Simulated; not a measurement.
**Phonons of Mg2Ge (Fm-3m) against volume**

Aim: how do the optical modes of Mg2Ge (Fm-3m) move with volume?

Calculated with an electronic-structure code; DFT LDA, scalar-relativistic, plane waves, PAW; PAW set soft_1.

The database entry behind the starting cell differs from later determinations by our own check (0.1 to 0.3 % short, probably kX units), so it need not match the best structure at ambient conditions.

## (1) The structure

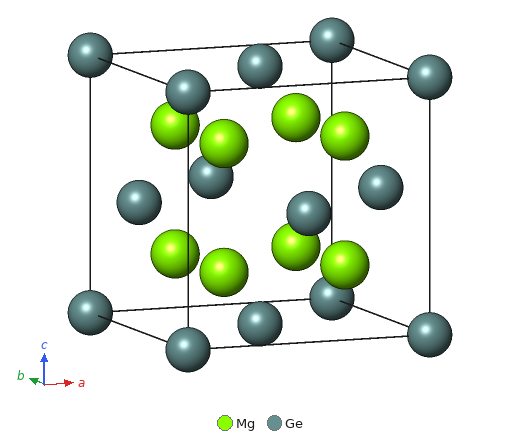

Start, viewed slightly off an axis; magnesium green, germanium teal. This picture shows the conventional cell, with its axes. Some periodic images of atoms are drawn too.

## (2) Relaxation

Harmonic phonons are second derivatives at a point where the forces vanish, and they are wanted at zero stress, so atoms and cell are relaxed first.

Input file input.yaml:

```yaml
crystal:
  lattice:
    - [0.0, 3.189, 3.189]
    - [3.189, 0.0, 3.189]
    - [3.189, 3.189, 0.0]
  atoms:
    - { symbol: Mg, position: [0.25, 0.25, 0.25] }
    - { symbol: Mg, position: [0.75, 0.75, 0.75] }
    - { symbol: Ge, position: [0.0, 0.0, 0.0] }
kpoints:
  mp_grid: { grid: [10, 10, 10] }
hamiltonian:
  xc: lda
  pseudopotentials: { kind: paw, paw: { folder: soft_1 }, xc_functional: pbe }
scf:
  occupations: { method: gaussian, width: 0.01 }
output:
  forces: true
  stress: true
  eigenvalues: true
  write_density: true
  write_potential: true
  elf: true
  volumetric_format: npy
relax:
  adjacent_minimum: "off"
  f_tol: 0.005
  max_steps: 80
  cell: { stress_tol: 0.05 }
```

Run with:

```
$ dft run input.yaml --threads 4 --pin off --max-ram 10240MiB --backend cpu --events-out ev --progress --plain --runs-dir out
```

Numbers of over 12 decimals in the logs are rounded to 6 here.

What it wrote:

```text
Engine: dft, x86_64-unknown-linux-gnu
Pseudopotentials: kind: paw
Pseudopotential: Mg, paw, valence charge 10, recommended cutoff 420 eV (normal), soft_1/Mg.paw
Pseudopotential: Ge, paw, valence charge 14, recommended cutoff 420 eV (normal), soft_1/Ge.paw
Functional definition: SPW92
  exchange = slater_x
  correlation = pw_c
Crystal: 3 atoms, lattice volume = 64.862 Å³
Basis set: ecut = 420 eV, 1243 PW (Γ)
Bands: 21, of which v1, the nominal top of the filled ones, is band 17 counted from 1 (16 counted from 0)
Symmetry: 48 space group operations
Space group: Fm-3m (ITA 225), of the structure as read, at distance tolerance 4.0e-5 Å
k-points: 47 of 1000
Non-local potential: Mg, projectors of the file, l = 0: 3, l = 1: 2, l = 2: 1
Non-local potential: Ge, projectors of the file, l = 0: 2, l = 1: 2, l = 2: 3, l = 3: 1
PAW form: soft (Blöchl's): semilocal exchange-correlation on the pseudo side does not see the compensation charge
PAW frozen core: Mg, regenerated for the run's functional, and the local potential with it (the file was generated under x = pbe(κ = 0.804, μ = 0.219515), c = pbe(β = 0.066725))
PAW frozen core: Ge, regenerated for the run's functional, and the local potential with it (the file was generated under x = pbe(κ = 0.804, μ = 0.219515), c = pbe(β = 0.066725))
PAW one-centre angular grid: Mg, 110 points (default); XC on 64 Gauss nodes
PAW one-centre angular grid: Ge, 590 points (default); XC on 64 Gauss nodes
Initial density: superposition of atomic densities (chi_scale 0.1, normalization cell, long waves kept (reshape's long-wave potential 0.00 eV rms))
Initial wavefunctions: pseudopotential atomic-orbital guess
Functional: x = slater, c = lda
SCF iter   1: F=—  HF=-8019.988565 eV  |F-HF|=—  |Δ(HF+E_count)|=         —  Δρ=3.16e-2  dr2=5.80e-1  ethr=3.10e-3  ⟨swp⟩=6.1  Hψ=4483  notcnv=0
preconditioner: auto → none  [insulator: Δε(μ)=0.389 eV  Ē_g=7.544 eV  σ=0.010 eV  W_gap=1.00  n_scr=14 (ndim 8)  ℏωp=13.0 eV  f_vac=0.000  D(μ)=0.00/eV (n_scr^D=0)  ε∞_Penn≈4.0]
SCF iter   2: F=—  HF=-8019.849552 eV  |F-HF|=—  |Δ(HF+E_count)|=   1.39e-1  Δρ=1.23e-2  dr2=7.56e-2  ethr=1.70e-3  ⟨swp⟩=2.0  Hψ=1973  notcnv=0
SCF iter   3: F=—  HF=-8019.850448 eV  |F-HF|=—  |Δ(HF+E_count)|=   8.96e-4  Δρ=2.84e-3  dr2=3.36e-3  ethr=2.22e-4  ⟨swp⟩=2.0  Hψ=1598  notcnv=0
SCF iter   4: F=—  HF=-8019.851128 eV  |F-HF|=—  |Δ(HF+E_count)|=   6.80e-4  Δρ=1.20e-3  dr2=5.37e-4  ethr=9.90e-6  ⟨swp⟩=2.5  Hψ=1629  notcnv=0
SCF iter   5: F=—  HF=-8019.851273 eV  |F-HF|=—  |Δ(HF+E_count)|=   1.45e-4  Δρ=2.89e-4  dr2=5.81e-5  ethr=1.58e-6  ⟨swp⟩=2.0  Hψ=1596  notcnv=0
SCF iter   6: F=—  HF=-8019.851247 eV  |F-HF|=—  |Δ(HF+E_count)|=   2.65e-5  Δρ=4.89e-5  dr2=1.47e-6  ethr=1.71e-7  ⟨swp⟩=2.0  Hψ=1410  notcnv=0
SCF iter   7: F=-8019.851246 eV  HF=-8019.851246 eV  |F-HF|=1.42e-8  |Δ(HF+E_count)|=   7.77e-7  Δρ=4.42e-6  dr2=1.14e-8  ethr=2.94e-10  ⟨swp⟩=6.9  Hψ=6468  notcnv=0
SCF 1 converged in 7 iterations: F = -8019.851246 eV  dr2 = 1.14e-8
  greatest PAW one-centre occupation: 1.000 electrons in one spin orbital (limit 2), on the Mg atom at site 1 (counted from 0), in its partial waves of l = 0
relax step   1: F+E_penalty+E_count = -8019.85124584 eV  Δ(F+E_penalty+E_count) = +0.000e0 eV  max|allowed force component| = 4.626e-17 eV/Å  Δτ_max = 0.0000 Å  P = -2.227 GPa  Ω = 64.862 Å³  (7 SCF iters, dr2 threshold 1.00e-7 eV, accepted)
Crystal: 3 atoms, lattice volume = 61.557 Å³
Initial density: handed on by an earlier stage of this run
Initial wavefunctions: those handed on with the density
iter 1 solved again at ethr=7.30e-6 eV; its pass at ethr=3.10e-3 eV (dr2=2.48e-3 eV) is discarded
SCF iter   1: F=—  HF=-8019.871333 eV  |F-HF|=—  |Δ(HF+E_count)|=         —  Δρ=1.70e-3  dr2=2.46e-3  ethr=7.30e-6  ⟨swp⟩=2.0  Hψ=5975  notcnv=0
preconditioner: auto → none  [insulator: Δε(μ)=0.113 eV  Ē_g=7.640 eV  σ=0.010 eV  W_gap=1.00  n_scr=14 (ndim 8)  ℏωp=13.4 eV  f_vac=0.018  D(μ)=0.00/eV (n_scr^D=0)  ε∞_Penn≈4.1]
SCF iter   2: F=—  HF=-8019.870557 eV  |F-HF|=—  |Δ(HF+E_count)|=   7.76e-4  Δρ=7.63e-4  dr2=3.62e-4  ethr=7.25e-6  ⟨swp⟩=2.0  Hψ=1259  notcnv=0
SCF iter   3: F=—  HF=-8019.870441 eV  |F-HF|=—  |Δ(HF+E_count)|=   1.15e-4  Δρ=1.52e-4  dr2=1.15e-5  ethr=1.07e-6  ⟨swp⟩=2.2  Hψ=1506  notcnv=0
SCF iter   4: F=—  HF=-8019.870439 eV  |F-HF|=—  |Δ(HF+E_count)|=   2.64e-6  Δρ=3.25e-5  dr2=6.40e-7  ethr=3.37e-8  ⟨swp⟩=2.0  Hψ=1410  notcnv=0
SCF iter   5: F=-8019.870438 eV  HF=-8019.870438 eV  |F-HF|=7.20e-8  |Δ(HF+E_count)|=   3.77e-7  Δρ=1.80e-5  dr2=9.62e-8  ethr=8.82e-10  ⟨swp⟩=9.9  Hψ=7171  notcnv=0
SCF 2 converged in 5 iterations: F = -8019.870438 eV  dr2 = 9.62e-8
  Residual-converged pass: ⟨swp⟩=1.0  Hψ=1177  notcnv=0  max |occ|·‖R‖ = 7.0e-9 eV (tolerance 1.0e-8 eV)  dr2=9.62e-8  dr2_onsite=3.98e-8  max |Δocc| = 6.8e-21
  greatest PAW one-centre occupation: 1.000 electrons in one spin orbital (limit 2), on the Mg atom at site 1 (counted from 0), in its partial waves of l = 1
relax step   2: F+E_penalty+E_count = -8019.87043830 eV  Δ(F+E_penalty+E_count) = -1.919e-2 eV  max|allowed force component| = 8.327e-17 eV/Å  Δτ_max = 0.0000 Å  P = +0.513 GPa  Ω = 61.557 Å³  energy of the carried Pulay correction = +2.147e-4 eV  (5 SCF iters, dr2 threshold 3.00e-7 eV, accepted)
Crystal: 3 atoms, lattice volume = 62.150 Å³
iter 1 solved again at ethr=2.81e-7 eV; its pass at ethr=3.10e-3 eV (dr2=9.54e-5 eV) is discarded
SCF iter   1: F=—  HF=-8019.871307 eV  |F-HF|=—  |Δ(HF+E_count)|=         —  Δρ=3.25e-4  dr2=8.91e-5  ethr=2.81e-7  ⟨swp⟩=2.4  Hψ=5444  notcnv=0
preconditioner: auto → none  [insulator: Δε(μ)=0.097 eV  Ē_g=7.586 eV  σ=0.010 eV  W_gap=1.00  n_scr=14 (ndim 8)  ℏωp=13.3 eV  f_vac=0.024  D(μ)=0.00/eV (n_scr^D=0)  ε∞_Penn≈4.1]
SCF iter   2: F=—  HF=-8019.871279 eV  |F-HF|=—  |Δ(HF+E_count)|=   2.81e-5  Δρ=1.41e-4  dr2=1.29e-5  ethr=2.62e-7  ⟨swp⟩=1.8  Hψ=1094  notcnv=0
SCF iter   3: F=—  HF=-8019.871275 eV  |F-HF|=—  |Δ(HF+E_count)|=   4.57e-6  Δρ=2.45e-5  dr2=3.55e-7  ethr=3.80e-8  ⟨swp⟩=2.0  Hψ=1039  notcnv=0
SCF iter   4: F=-8019.871274 eV  HF=-8019.871274 eV  |F-HF|=1.61e-9  |Δ(HF+E_count)|=   7.19e-8  Δρ=5.73e-6  dr2=7.80e-9  ethr=8.82e-10  ⟨swp⟩=8.9  Hψ=6013  notcnv=0
SCF 3 converged in 4 iterations: F = -8019.871274 eV  dr2 = 7.80e-9
relax step   3: F+E_penalty+E_count = -8019.87127446 eV  Δ(F+E_penalty+E_count) = -8.362e-4 eV  max|allowed force component| = 2.930e-17 eV/Å  Δτ_max = 0.0000 Å  P = -0.035 GPa  Ω = 62.150 Å³  energy of the carried Pulay correction = +1.754e-4 eV  (4 SCF iters, dr2 threshold 3.00e-7 eV, accepted)
Initial wavefunctions: pseudopotential atomic-orbital guess (no wavefunctions were taken with the density)
iter 1 solved again at ethr=3.75e-8 eV; its pass at ethr=3.10e-3 eV (dr2=1.28e-5 eV) is discarded
SCF iter   1: F=—  HF=-8019.871089 eV  |F-HF|=—  |Δ(HF+E_count)|=         —  Δρ=1.51e-5  dr2=3.20e-8  ethr=3.75e-8  ⟨swp⟩=4.2  Hψ=7585  notcnv=0
preconditioner: auto → none  [insulator: Δε(μ)=0.101 eV  Ē_g=7.587 eV  σ=0.010 eV  W_gap=1.00  n_scr=14 (ndim 8)  ℏωp=13.3 eV  f_vac=0.024  D(μ)=0.00/eV (n_scr^D=0)  ε∞_Penn≈4.1]
SCF iter   2: F=—  HF=-8019.871090 eV  |F-HF|=—  |Δ(HF+E_count)|=   5.20e-7  Δρ=1.21e-5  dr2=3.92e-8  ethr=9.41e-11  ⟨swp⟩=2.9  Hψ=1923  notcnv=0
SCF iter   3: F=—  HF=-8019.871090 eV  |F-HF|=—  |Δ(HF+E_count)|=   2.68e-9  Δρ=3.28e-6  dr2=3.81e-9  ethr=9.41e-11  ⟨swp⟩=2.0  Hψ=1410  notcnv=0
SCF iter   4: F=—  HF=-8019.871090 eV  |F-HF|=—  |Δ(HF+E_count)|=   1.48e-9  Δρ=5.06e-7  dr2=8.17e-11  ethr=1.12e-11  ⟨swp⟩=2.0  Hψ=1410  notcnv=0
SCF iter   5: F=-8019.871090 eV  HF=-8019.871090 eV  |F-HF|=3.64e-12  |Δ(HF+E_count)|=  1.46e-11  Δρ=7.88e-8  dr2=2.09e-12  ethr=1.00e-12  ⟨swp⟩=5.2  Hψ=3998  notcnv=0
SCF 4 converged in 5 iterations: F = -8019.871090 eV  dr2 = 2.09e-12
relax step   4: F+E_penalty+E_count = -8019.87108954 eV  Δ(F+E_penalty+E_count) = +1.849e-4 eV  max|allowed force component| = 3.701e-17 eV/Å  Δτ_max = 0.0000 Å  P = -0.034 GPa  Ω = 62.150 Å³  stress off target by 3.42e-2 GPa  SCF on the basis re-selected at this cell (its energy is not comparable with the rows above)  (5 SCF iters)
basis re-selected at this cell: Δ(F+E_penalty+E_count) = +1.849e-4 eV, ΔP = +0.001 GPa vs the last step (what re-selecting the basis moved, of the pressure what is left beyond the Pulay correction that the steps carried, after the strain that the cell walked since its last selection, with what the two solves' SCF thresholds leave and, on support functions, any second-order correction that the steps lacked; it is no measure of the basis error at this ecutwfc). The dense FFT grid was sized anew with the basis: this SCF ran on 30×30×30 points, the steps before it on 32×32×32, so part of this shift can come from that change (see relax.cell in the input reference). [rest of the remark cut]
SCF converged after 5 iterations
Free energy (F): -8019.871090 eV
Harris-Foulkes:  -8019.871090 eV  (|F-HF|=3.64e-12)
Internal energy: -8019.871090 eV  (E = F + TS)
E sigma→0 (E₀):  -8019.871090 eV
Fermi energy:    7.109862 eV
--- Per-component energies (eV) ---
  E_band       = -844.742136
  E_kinetic    = 235.870560
  E_local      = -5642.636040  (includes V_loc(G=0)·N_el)
  E_nonlocal   = 612.228267
  E_hartree    = 2234.679887
  E_xc         = -125.217708
  E_vxc        = -135.528847  (∫ρ·V_xc dr)
  E_paw        = -2494.280029  (= ΣΔE_a)
  E_vpaw       = -384.035605  (= ΣTr[D̂ρ^β])
  E_aug_tail   = -0.000237  (compensation charges beyond the density's cutoff)
  E_ewald      = -2842.725075
  E_core_change = 2.209285  (= ΣΔE_core)
  E_smearing   = -0.000000  (= −TS)
  E_closure    = 0.000000  (closes the sum)
  Σ components = -8019.871090   (vs F -8019.871090, Δ=0.00e0)
--- Forces (eV/Å), atoms counted from 1 ---
  atom   1  Mg     0.00000000     0.00000000     0.00000000
  atom   2  Mg     0.00000000     0.00000000     0.00000000
  atom   3  Ge     0.00000000    -0.00000000     0.00000000
  max |Σ_I F_I| component: 1.11e-16 eV/Å
--- Stress (GPa, compression-positive) ---
       -0.034167      -0.000000      -0.000000
       -0.000000      -0.034167      -0.000000
        0.000000      -0.000000      -0.034167
  P = ⅓ Tr σ = -0.0342 GPa (-0.342 kbar)
--- Band table (eV; the first three rows and the last of 47) ---
  k-point 0: bands = [... 13 lower, -2.9169, 7.0594, 7.0594, 7.0594, 8.2149, 9.9541, 9.9541, 9.9541]
  k-point 1: bands = [... 13 lower, -2.8297, 6.0457, 6.9512, 6.9512, 8.7628, 10.1499, 10.1499, 10.2361]
  k-point 2: bands = [... 13 lower, -2.5785, 4.6454, 6.7216, 6.7216, 8.6952, 10.4245, 10.4245, 11.3702]
  k-point 46: bands = [... 13 lower, -1.1051, 2.9773, 3.6547, 4.3201, 9.3196, 10.0087, 11.5163, 11.9507]
--- Relaxed structure (3 steps of the walk, 3 accepted, 1 SCFs on fresh bases) ---
  F+E_penalty+E_count = -8019.87108954 eV   max|allowed force component| = 3.701e-17 eV/Å   (the final SCF, on the basis selected at the relaxed cell)
  cell:  # Å, volume = 62.1498 Å³
    - [0, 3.143909, 3.143909]
    - [3.143909, 0, 3.143909]
    - [3.143909, 3.143909, 0]
  atoms:
    - { symbol: Mg, position: [0.25, 0.25, 0.25] }
    - { symbol: Mg, position: [0.750000, 0.750000, 0.750000] }
    - { symbol: Ge, position: [0, 0, 0] }
```

The job ended after 3.3 s (4 threads of AMD EPYC 7B13 (Zen 3), shared host; peak memory 0.46 GiB).

The steps of the relaxation:

```tsv
step	energy less that of the first step (eV)	largest force component (eV/Å)	pressure (GPa)	volume (Å³)
1	0.0000	0.0000	-2.23	64.86
2	-0.0192	0.0000	0.51	61.56
3	-0.0200	0.0000	-0.04	62.15
4*	-0.0198	0.0000	-0.03	62.15
```

Relaxation steps marked * repeat the geometry before them on a plane-wave basis chosen anew for their cell, so energy and pressure can jump there.

Forces are held to the 48 operations that the run works with; a distortion that breaks them can't arise in this run.

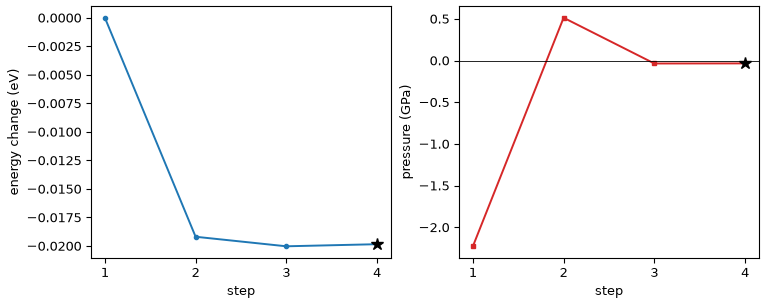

Energy and pressure along the relaxation. Stars mark steps on a basis chosen anew.

```tsv
conventional cell, symmetrised	before	after	change
a (Å)	6.378	6.288	-1.4 %
b (Å)	6.378	6.288	-1.4 %
c (Å)	6.378	6.288	-1.4 %
volume (Å³/atom)	21.62	20.72	-4.2 %
```

Final coordinates:

```xyz
3
Lattice="0.0000 3.1439 3.1439 3.1439 0.0000 3.1439 3.1439 3.1439 0.0000" Properties=species:S:1:pos:R:3 pbc="T T T"
Mg    1.5720    1.5720    1.5720
Mg    4.7159    4.7159    4.7159
Ge    0.0000    0.0000    0.0000
```

Numbers from this step:

```yaml
pressure: -0.03417 GPa
gap_on_the_k_mesh: 0.1009 eV
volume_per_atom: 20.72 Å³
```

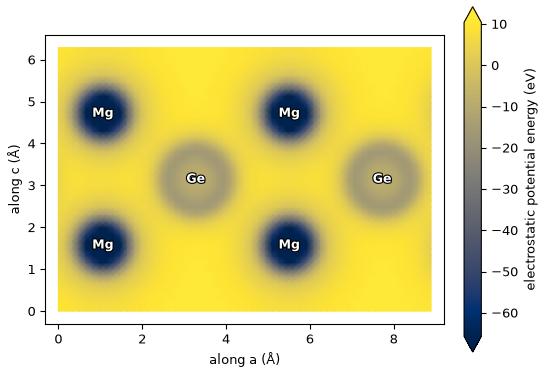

Electrostatic potential energy in the ac plane of a cell with a along [110], b along [-110] and c along [001] of the cube at fractional y = 0.000, with atoms of Mg and Ge within 0.2 Å of it. With pseudopotentials it is smooth inside the atoms' cores, unlike the true potential. The map starts off the cell's origin, so that atoms lie inside it.

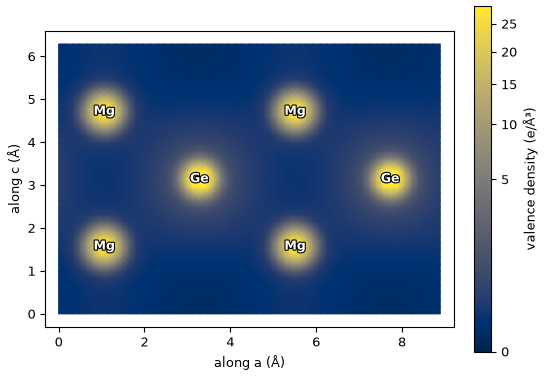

Valence density in the ac plane of a cell with a along [110], b along [-110] and c along [001] of the cube at fractional y = 0.000, with atoms of Mg and Ge within 0.2 Å of it. It is the smooth field of the valence electrons, not physical close to the nuclei. The map starts off the cell's origin, so that atoms lie inside it. The colour scale is stretched toward low values.

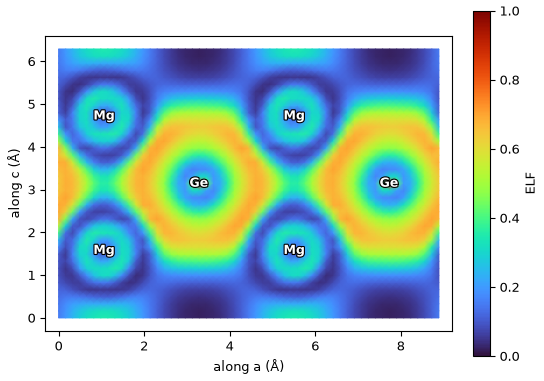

ELF in the ac plane of a cell with a along [110], b along [-110] and c along [001] of the cube at fractional y = 0.000, with atoms of Mg and Ge within 0.2 Å of it. It is the smooth field of the valence electrons, not physical close to the nuclei. The map starts off the cell's origin, so that atoms lie inside it.

In this step the volume went from 21.62 to 20.72 Å³/atom.

## (3) Tight relaxation

Phonons need small forces and stress, so the relaxation is finished with tight tolerances on 12×12×12 k points.

input.yaml, the sections that differ from step 2:

```yaml
crystal:
  lattice:
    - [0.0, 3.1439093445, 3.1439093445]
    - [3.1439093445, 0.0, 3.1439093445]
    - [3.1439093445, 3.1439093445, 0.0]
  atoms:
    - { symbol: Mg, position: [0.25, 0.25, 0.25] }
    - { symbol: Mg, position: [0.75, 0.75, 0.75] }
    - { symbol: Ge, position: [0.0, 0.0, 0.0] }
kpoints:
  mp_grid: { grid: [12, 12, 12] }
output:
  forces: true
  stress: true
  eigenvalues: true
relax:
  adjacent_minimum: "off"
  f_tol: 0.001
  max_steps: 60
  cell: { stress_tol: 0.01 }
# hamiltonian, scf: as in step 2
```

What it wrote:

```text
[...]
Crystal: 3 atoms, lattice volume = 62.150 Å³
Basis set: ecut = 420 eV, 1243 PW (Γ)
Bands: 21, of which v1, the nominal top of the filled ones, is band 17 counted from 1 (16 counted from 0)
Symmetry: 48 space group operations
[...]
k-points: 72 of 1728
[...]
k-point 71: bands = [... 13 lower, -1.0980, 3.2921, 3.2921, 4.2735, 9.8721, 10.8976, 10.9545, 10.9545]
--- Relaxed structure (2 steps of the walk, 2 accepted, 1 SCFs on fresh bases) ---
[...]
cell:  # Å, volume = 62.1134 Å³
    - [0, 3.143295, 3.143295]
    - [3.143295, 0, 3.143295]
    - [3.143295, 3.143295, 0]
  atoms:
    - { symbol: Mg, position: [0.25, 0.25, 0.25] }
    - { symbol: Mg, position: [0.75, 0.75, 0.75] }
    - { symbol: Ge, position: [0, 0, 0] }
[key lines of the parts left out:]
SCF converged after 4 iterations
Free energy (F): -8019.871921 eV
Fermi energy:    7.114964 eV
P = ⅓ Tr σ = 0.0042 GPa (0.042 kbar)
```

Wall time 3.3 s (4 threads); peak memory 0.46 GiB; 11 s of CPU time.

Little changed from the start: no atom moved by 0.005 Å and no cell edge by 0.1 %.

Numbers from this step:

```yaml
pressure: 0.004245 GPa
gap_on_the_k_mesh: 0.1010 eV
volume_per_atom: 20.70 Å³
```

The forces vanish by symmetry and the pressure is 0.004 GPa, within the tolerances set. The cell now holds 20.70 Å³/atom.

(Continued in part 2 of 2.)

[Logs are printed without paths, hosts, clocks, repeated set-up lines and the standing remarks that a program may print on its own settings, such as how far it seeks lower states.]

[Hosts, paths, dates, database ids (printed as entryN), source tags and the programs' standing remarks are cut or masked in the printed files.]
